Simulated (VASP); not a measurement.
# Infrared spectrum of InP from first principles

InP in the cubic space group F4̄3m, a = 5.828 Å. The modes were computed with LDA in VASP (12 × 12 × 12 k-points), at the computed lattice constants. Each line is drawn with a width of 10 cm⁻¹, chosen for the plot; the lines are those of transverse modes, and the longitudinal ones of polar modes lie higher.

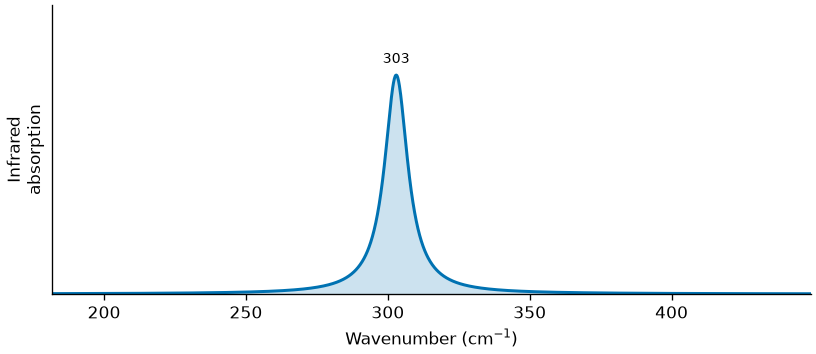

With two atoms in the primitive cell there are 3 optical modes. The two transverse ones lie at 303.0 cm⁻¹; the longitudinal one is lifted by its electric field.

Measured cost: 5.9 min on 4 MPI ranks of Intel Xeon Platinum 8559C (Emerald Rapids), shared host (VASP, DFPT phonons and dielectric response, LDA, InP, 2 atoms, k-mesh 12×12×12, cutoff 500 eV).
